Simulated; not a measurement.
# Run report: Al₆N₆O (charge −2), single-point calculation

Al₆N₆O (defect cell, 13 atoms in the cell, total charge −2), computed with DFT LDA, scalar-relativistic, plane waves, PAW, no spin polarisation.

The structure derives from an entry of the Crystallography Open Database. Figures and captions count atoms from 1; the log counts them from 0 in places.

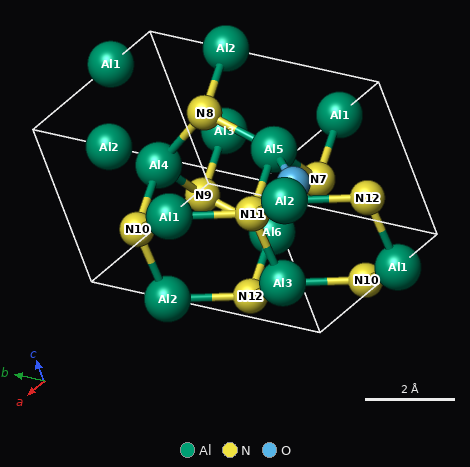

Figure 1. The structure as given in the input (ball-and-stick view of the cell of the calculation, seen at an oblique angle; atoms are numbered from 1 in the order of the input). Near neighbours in the crystal (not all of them lie inside the picture): Al has 4 N at 1.88 to 1.89 Å; Al has 4 N at 1.88 to 1.89 Å and 1 O at 1.57 Å; N has 4 Al at 1.88 to 1.89 Å; N has 4 Al at 1.88 to 1.89 Å and 1 O at 1.17 Å; O has 2 Al at 1.57 Å and 1 N at 1.17 Å.

## Summary

| quantity | value |
| --- | --- |
| outcome | converged |
| electrons treated | 56 |
| free energy | −5859.3413 eV |
| Fermi energy | 13.179 eV |
| gap on the k-point mesh | none (metallic) |
| pressure | 19.58 GPa |
| largest force (length of the vector) | 20.553 eV/Å |
| hardware | 4 threads of Intel Xeon @ 2.90GHz (Ice Lake), 32 GiB of memory available, shared host |
| wall time | 27 s (CPU time 99 s) |
| peak memory | 0.63 GiB |

## Input
```yaml
crystal:
  lattice:
    - [-4.6332595461, -2.6750136462, 0.0]
    - [-4.6332595461, 2.6750136462, 0.0]
    - [-3.0888396974, 0.0, -4.9429778715]
  atoms:
    - { symbol: Al, position: [0.333832851, 0.0004995176, 0.9985014471] }
    - { symbol: Al, position: [0.0004995176, 0.6671661843, 0.9985014471] }
    - { symbol: Al, position: [0.6671661843, 0.333832851, 0.9985014471] }
    - { symbol: Al, position: [0.5004995176, 0.833832851, 0.4985014471] }
    - { symbol: Al, position: [0.1671661843, 0.5004995176, 0.4985014471] }
    - { symbol: Al, position: [0.833832851, 0.1671661843, 0.4985014471] }
    - { symbol: "N", position: [0.461167149, 0.1278338157, 0.6164985529] }
    - { symbol: "N", position: [0.1278338157, 0.7945004824, 0.6164985529] }
    - { symbol: "N", position: [0.7945004824, 0.461167149, 0.6164985529] }
    - { symbol: "N", position: [0.6278338157, 0.961167149, 0.1164985529] }
    - { symbol: "N", position: [0.2945004824, 0.6278338157, 0.1164985529] }
    - { symbol: "N", position: [0.961167149, 0.2945004824, 0.1164985529] }
    - { symbol: O, position: [0.1254367875, 0.5004995176, 1.2485014471] }
total_charge: -2
basis:
  ecutwfc: 420
kpoints:
  mp_grid: { grid: [6, 6, 4] }
hamiltonian:
  xc: lda
scf:
  occupations: { method: gaussian, width: 0.05 }
output:
  forces: true
  stress: true
  eigenvalues: true
  write_density: true
  write_potential: true
  elf: true
  volumetric_format: npy
```

Launch command:
```bash
dft run input.yaml --threads 4 --pin off --max-ram 8192MiB --backend cpu --events-out ev --progress --plain --runs-dir out
```

## Output
```
Engine: dft, x86_64-unknown-linux-gnu
Pseudopotentials: kind: paw
Pseudopotential: Al, paw, valence charge 3, recommended cutoff 420 eV (normal), Al.paw
Pseudopotential: N, paw, valence charge 5, recommended cutoff 420 eV (normal), N.paw
Pseudopotential: O, paw, valence charge 6, recommended cutoff 420 eV (normal), O.paw
Functional definition: SPW92
  exchange = slater_x
  correlation = pw_c
Crystal: 13 atoms, lattice volume = 122.527 Å³
Basis set: ecut = 420 eV, 2375 PW (Γ)
Bands: 41, of which v1, the nominal top of the filled ones, is band 28 counted from 1 (27 counted from 0)
Symmetry: 1 space group operations
Space group: P1 (ITA 1), of the structure as read, at distance tolerance 5.0e-5 Å
k-points: 76 of 144 (time reversal used)
Non-local potential: Al, projectors of the file, l = 0: 2, l = 1: 2, l = 2: 1
Non-local potential: N, projectors of the file, l = 0: 2, l = 1: 2, l = 2: 1
Non-local potential: O, projectors of the file, l = 0: 2, l = 1: 2, l = 2: 1
PAW form: soft (Blöchl's): semilocal exchange-correlation on the pseudo side does not see the compensation charge
PAW frozen core: Al, regenerated for the run's functional, and the local potential with it (the file was generated under x = pbe(κ = 0.804, μ = 0.2195149727645171), c = pbe(β = 0.06672455060314922))
PAW frozen core: N, regenerated for the run's functional, and the local potential with it (the file was generated under x = pbe(κ = 0.804, μ = 0.2195149727645171), c = pbe(β = 0.06672455060314922))
PAW frozen core: O, regenerated for the run's functional, and the local potential with it (the file was generated under x = pbe(κ = 0.804, μ = 0.2195149727645171), c = pbe(β = 0.06672455060314922))
PAW one-centre angular grid: Al, 110 points (default); XC on 64 Gauss nodes
PAW one-centre angular grid: N, 110 points (default); XC on 64 Gauss nodes
PAW one-centre angular grid: O, 110 points (default); XC on 64 Gauss nodes
Initial density: superposition of atomic densities (neutral atoms scaled as one to the charged cell's electrons: chi_scale 0, normalization atom), corrected by the library's trained network
Initial wavefunctions: pseudopotential atomic-orbital guess
Functional: x = slater, c = lda
SCF iter   1: F=—  HF=-5862.539154 eV  |F-HF|=—  |Δ(HF+E_count)|=         —  Δρ=8.61e-2  dr2=1.10e1  ethr=1.77e-3  ⟨swp⟩=7.3  Hψ=16649  notcnv=0  defer=108
preconditioner: auto → Kerker (q_TF=auto, 2.395 Å⁻¹)  [metal: Δε(μ)=0.012 eV  Ē_g=12.907 eV  σ=0.050 eV  W_gap=0.13  n_scr=26 (ndim 8)  ℏωp=24.7 eV  f_vac=0.000  D(μ)=1.91/eV (n_scr^D=14)]
SCF iter   2: F=—  HF=-5859.649970 eV  |F-HF|=—  |Δ(HF+E_count)|=    2.89e0  Δρ=2.20e-2  dr2=1.08e0  ethr=1.77e-3  ⟨swp⟩=3.0  Hψ=6656  notcnv=0  defer=577
SCF iter   3: F=—  HF=-5859.412014 eV  |F-HF|=—  |Δ(HF+E_count)|=   2.38e-1  Δρ=1.10e-2  dr2=2.22e-1  ethr=1.77e-3  ⟨swp⟩=2.3  Hψ=4487  notcnv=0  defer=562
SCF iter   4: F=—  HF=-5859.343247 eV  |F-HF|=—  |Δ(HF+E_count)|=   6.88e-2  Δρ=1.98e-3  dr2=6.21e-3  ethr=3.96e-4  ⟨swp⟩=2.8  Hψ=5110  notcnv=0  defer=553
SCF iter   5: F=—  HF=-5859.341706 eV  |F-HF|=—  |Δ(HF+E_count)|=   1.54e-3  Δρ=9.54e-4  dr2=1.21e-3  ethr=1.11e-5  ⟨swp⟩=2.0  Hψ=4737  notcnv=0  defer=548
SCF iter   6: F=—  HF=-5859.341362 eV  |F-HF|=—  |Δ(HF+E_count)|=   3.43e-4  Δρ=2.64e-4  dr2=6.69e-5  ethr=2.17e-6  ⟨swp⟩=2.0  Hψ=4698  notcnv=0  defer=548
SCF iter   7: F=—  HF=-5859.341342 eV  |F-HF|=—  |Δ(HF+E_count)|=   2.03e-5  Δρ=6.84e-5  dr2=8.67e-6  ethr=1.19e-7  ⟨swp⟩=2.0  Hψ=5030  notcnv=0  defer=548
SCF iter   8: F=—  HF=-5859.341340 eV  |F-HF|=—  |Δ(HF+E_count)|=   2.00e-6  Δρ=2.97e-5  dr2=1.05e-6  ethr=1.55e-8  ⟨swp⟩=2.3  Hψ=3857  notcnv=0  defer=548
SCF iter   9: F=—  HF=-5859.341340 eV  |F-HF|=—  |Δ(HF+E_count)|=   2.39e-7  Δρ=1.17e-5  dr2=1.90e-7  ethr=1.88e-9  ⟨swp⟩=2.0  Hψ=4596  notcnv=0  defer=548
SCF iter  10: F=-5859.341340 eV  HF=-5859.341340 eV  |F-HF|=1.19e-8  |Δ(HF+E_count)|=   4.94e-8  Δρ=2.77e-6  dr2=1.69e-8  ethr=1.79e-10  ⟨swp⟩=18.2  Hψ=24697  notcnv=0
SCF 1 converged in 10 iterations: F = -5859.341340 eV  dr2 = 1.69e-8
  greatest PAW one-centre occupation: 0.902 electrons in one spin orbital (limit 2), on the O atom at site 12 (counted from 0), in its partial waves of l = 0
```

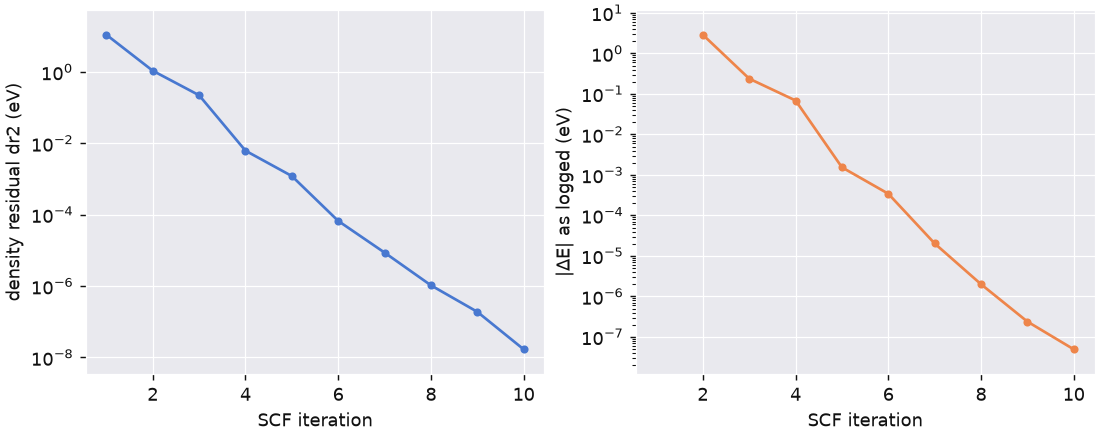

Figure 2. Convergence of the self-consistent field: density residual dr2 and size of the energy change against the SCF iteration. The residual falls at every step.

```
SCF converged after 10 iterations
Free energy (F): -5859.341340 eV
Harris-Foulkes:  -5859.341340 eV  (|F-HF|=1.19e-8)
Internal energy: -5859.337962 eV  (E = F + TS)
E sigma→0 (E₀):  -5859.339651 eV
Entropy (-TS):   -0.003378 eV (-0.260 meV/atom)
Fermi energy:    13.178782 eV
--- Per-component energies (eV) ---
  E_band       = 106.331334
  E_kinetic    = 1204.179671
  E_local      = -1936.373411  (includes V_loc(G=0)·N_el)
  E_nonlocal   = 410.385255
  E_hartree    = 698.909376
  E_xc         = -704.556435
  E_vxc        = -775.174774  (∫ρ·V_xc dr)
  E_paw        = -3528.287699  (= ΣΔE_a)
  E_vpaw       = -194.507947  (= ΣTr[D̂ρ^β])
  E_aug_tail   = 0.003371  (compensation charges beyond the density's cutoff)
  E_ewald      = -2004.509575
  E_core_change = 0.911485  (= ΣΔE_core)
  E_smearing   = -0.003378  (= −TS)
  E_closure    = 0.000000  (closes the sum)
  E_deformation_potential = -36.752136  (in the stress; not in F)
  Σ components = -5859.341340   (vs F -5859.341340, Δ=0.00e0)
--- Forces (eV/Å), atoms counted from 1 ---
  atom   1  Al    -0.12060097     0.24878367     0.07335012
  atom   2  Al     4.26205577     3.53436807     5.58852657
  atom   3  Al    -0.80178726    -0.63413887     1.19530262
  atom   4  Al    -0.10571368    -0.65277297    -0.03978081
  atom   5  Al    -3.59167718     0.14371242    -6.24802918
  atom   6  Al     0.62107071     0.13950820     0.39393778
  atom   7  N      0.19316335     0.24925220    -0.26482393
  atom   8  N     -0.37863328     0.27427695    -0.25290256
  atom   9  N      1.26071463     1.24278636    -3.84990539
  atom  10  N      0.17722554     0.25201739    -0.72179174
  atom  11  N    -16.25500828    -3.98855602    11.92856536
  atom  12  N      2.34584454    -0.08980728     0.61659661
  atom  13  O     12.39333781    -0.71941884    -8.41903176
  max |Σ_I F_I| component: 1.37e-5 eV/Å
--- Stress (GPa, compression-positive) ---
       24.567889       8.800596      -4.365302
        8.800596      -4.471983      -1.223953
       -4.365301      -1.223952      38.651998
  P = ⅓ Tr σ = 19.5826 GPa (195.826 kbar)
--- Band table (eV; the first three rows and the last of 76) ---
  k-point 0: bands = ["-18.3587", "-7.2227", "-5.5769", "-5.2072", "-4.8864", "-4.7362", "-3.8663", "-2.1361", "-0.9140", "0.3743", "2.0802", "2.8422", "2.9330", "3.0329", "3.8354", "4.0378", "4.7165", "5.6435", "5.9186", "6.4036", "6.5807", "6.8028", "7.0690", "7.3408", "7.5430", "8.1066", "8.5066", "12.1374", "13.5335", "13.9280", "14.6746", "15.3705", "15.4181", "15.6565", "15.7634", "16.2819", "17.3701", "17.8166", "18.4910", "18.7903", "19.0932"]
  k-point 1: bands = ["-18.3573", "-7.0947", "-5.7929", "-5.3623", "-4.8949", "-4.7519", "-3.7183", "-2.0312", "-0.8586", "0.1919", "2.5820", "2.7762", "3.2818", "3.5030", "3.6507", "4.1515", "4.5596", "5.4637", "5.8640", "6.0500", "6.3640", "6.6785", "6.8430", "7.1211", "7.2990", "7.8867", "8.8240", "12.4890", "13.1653", "14.2454", "14.6634", "15.1173", "15.5667", "15.6280", "16.2849", "16.8523", "17.4802", "17.9297", "18.2711", "18.7486", "18.9101"]
  k-point 2: bands = ["-18.3559", "-6.8943", "-6.1220", "-5.4408", "-4.9115", "-4.7670", "-3.5752", "-1.9513", "-0.7744", "0.0020", "2.8735", "3.1102", "3.4862", "3.6224", "4.0640", "4.4778", "4.6651", "4.9849", "5.3604", "5.7359", "5.8191", "6.3727", "6.7533", "7.0853", "7.1813", "7.7668", "9.0630", "12.6536", "13.4402", "14.0414", "14.4780", "15.1779", "15.8365", "16.3085", "16.5167", "16.7249", "17.3486", "18.0343", "18.0826", "18.4557", "18.8065"]
  k-point 75: bands = ["-18.3538", "-6.7431", "-6.0519", "-5.5095", "-5.0184", "-4.8834", "-3.5789", "-2.0297", "-0.9776", "0.0786", "2.0462", "2.7641", "3.6174", "4.1122", "4.4982", "4.5791", "4.8161", "5.6446", "5.8822", "6.0925", "6.2504", "6.4701", "6.6587", "7.0289", "7.2614", "7.6544", "8.1046", "13.0266", "13.2435", "13.8263", "14.4002", "14.5632", "15.4304", "15.8849", "16.4099", "16.6296", "16.8167", "17.3746", "18.0798", "18.4212", "18.8731"]
```

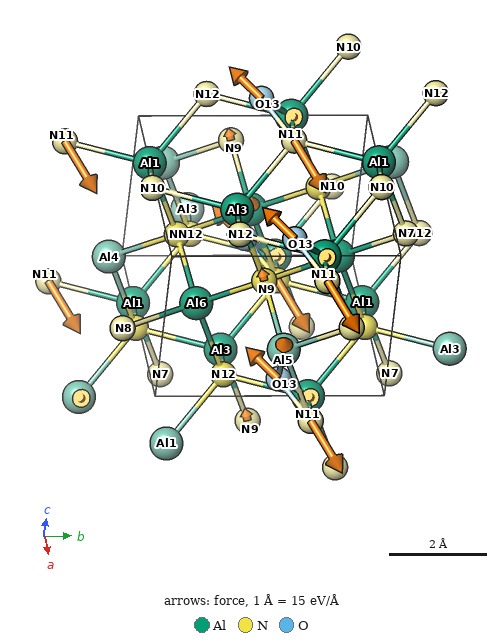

Figure 3. Forces on the atoms as orange arrows (ball-and-stick view of the cell of the calculation, seen at an oblique angle; neighbours outside the cell are drawn fainter; atoms are numbered from 1 in the order of the input); the smallest are left out. The largest act on N11 (20.55 eV/Å); O13 (15.00 eV/Å); Al2 (7.87 eV/Å); Al5 (7.21 eV/Å). The geometry is not a stationary point of this energy.

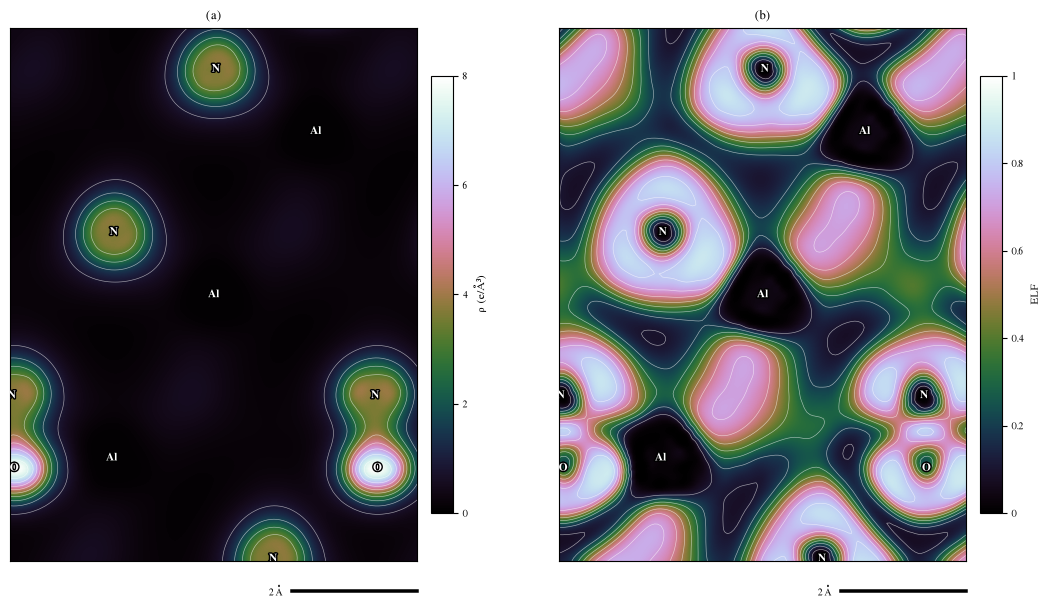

Figure 4. (a) valence charge density (pseudo); (b) electron localisation function on the (11̄0) plane of the calculation cell. The plane passes through Al, N and O nuclei. N–O (1.17 Å): the density is about 3.9 e/Å³ at the midpoint; the ELF peaks at about 0.85 between the atoms (inside overlapping PAW spheres, so only a guide); a double or triple bond. Al–O (1.57 Å): ρ at the midpoint is about 1.1 e/Å³; the ELF peaks at about 0.85 between the atoms (a polar covalent bond). Al–N (1.89 Å): ρ at the midpoint is about 0.69 e/Å³; the ELF is about 0.85 at the midpoint. Away from the nuclei the density in this plane falls to 0.1 e/Å³ at its lowest. In a PAW calculation such maps are meaningful between the atoms, not at the nuclei.

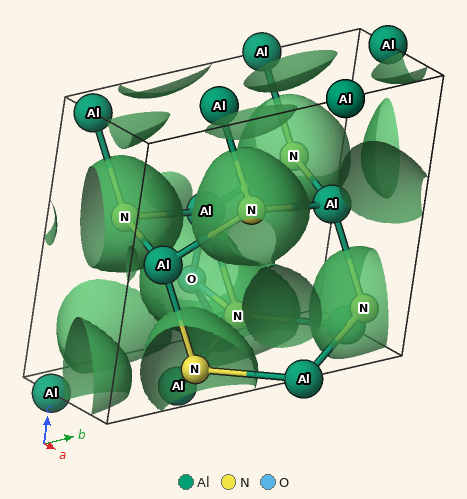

Figure 5. Isosurface of the valence electron density at 0.5 e/Å³ (green), seen slightly off an axis. Sticks mark near contacts. The outline is the calculation cell. At this value the density breaks into separate islands; it holds about 65 % of the electrons treated as valence. On the grid the lowest density along these lines, outside the cores, is 3.8 e/Å³ (N–O, 1.17 Å), 0.85 e/Å³ (Al–O, 1.57 Å) and 0.57 e/Å³ (Al–N, 1.88 Å).
